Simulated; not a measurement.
Run report: C2H6Al (charge −1), single-point calculation

- system: C2H6Al, charge −1
- method: RKS r2SCAN-D4/def2-TZVPPD

The geometry comes from this level: PBE0-D4/def2-TZVPD.

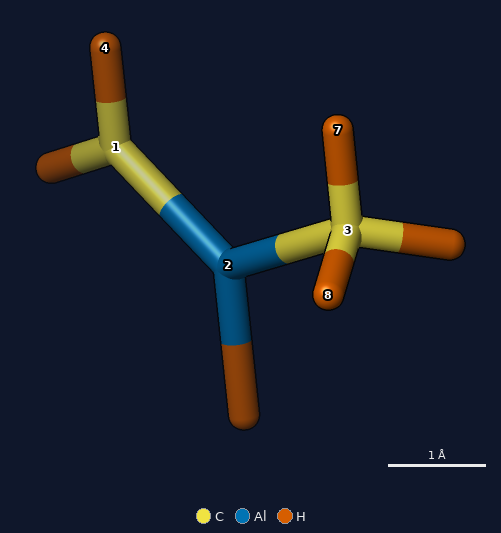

The structure as given in the input (stick view, seen at a tilt; atoms are numbered from 1 in the order of the input). Sticks mark near contacts. Bond lengths as drawn: Al–C 1.84 to 2.01 Å, Al–H 1.64 Å and C–H 1.09 to 1.10 Å.

**Summary**

| quantity | value |
| --- | --- |
| outcome | converged |
| total energy | −8767.4209 eV |
| mean-field energy | −8767.3810 eV |
| dispersion energy | −0.0399 eV |
| SCF solution under orbital rotations | stable |
| hardware | 2 threads of Arm Neoverse V2, 23 GiB of memory available, shared host |
| wall time | 4.5 s (CPU time 8.4 s) |
| peak memory | 0.25 GiB |

**Input file**
```yaml
crystal:
  periodic: [false, false, false]
  atoms:
    - {symbol: C, position_ang: [-1.003789, 0.916080, -1.338967]}
    - {symbol: Al, position_ang: [0.161770, 0.672088, 0.060022]}
    - {symbol: C, position_ang: [0.594317, -1.099878, 0.898523]}
    - {symbol: H, position_ang: [-1.555779, 0.107898, -1.826681]}
    - {symbol: H, position_ang: [-1.231786, 1.886280, -1.787224]}
    - {symbol: H, position_ang: [0.984845, 1.884473, 0.785726]}
    - {symbol: H, position_ang: [0.044446, -1.915844, 0.415607]}
    - {symbol: H, position_ang: [1.664262, -1.333864, 0.826486]}
    - {symbol: H, position_ang: [0.341714, -1.117233, 1.966509]}
basis:
  gaussian: {orbitals: "def2-TZVPPD.json"}
total_charge: -1
hamiltonian: {xc: r2scan, dispersion: d4}
```

Run as:
```bash
dft run in.yaml --threads 2 --pin off --events-out ev --progress --plain --max-ram 4352MiB
```

**The program's output**
```
Functional definition: r2SCAN
  name "r2SCAN"
  cite "Furness, Kaplan, Ning, Perdew & Sun, J. Phys. Chem. Lett. 11, 8208 (2020) doi:10.1021/acs.jpclett.0c02405"
  cite "Furness, Kaplan, Ning, Perdew & Sun, J. Phys. Chem. Lett. 11, 9248 (2020) doi:10.1021/acs.jpclett.0c03077"
  parent r2scan
  parameter k0 = 0.174
  parameter k1 = 0.065
  parameter a1 = 4.9479
  exchange = r2scan_x(k0 = k0, k1 = k1, a1 = a1)
  correlation = r2scan_c
1003 factors; their error is unknown
mean field evaluation 1: about -8756.5848 eV, gradient 6.5e1 eV
mean field evaluation 2: about -8722.5535 eV, gradient 1.0e2 eV
mean field evaluation 4: about -8766.9431 eV, gradient 1.4e1 eV
mean field evaluation 8: about -8767.4049 eV, gradient 2.3e-1 eV
mean field evaluation 16: about -8767.3809 eV, gradient 2.3e-4 eV
mean field -8767.38094227 eV, -322.1953068842 hartree, gradient 1.8e-5 eV, S^2 0.000000; 0 other end points of the search recorded, 0 dependent functions left out
reference -8767.38096336 eV, -322.1953076592 hartree; 16, 16 occupied and 208, 208 virtual orbitals, 1003 factors
Total energy: -8767.42090610 eV, -322.1967755279 hartree
```
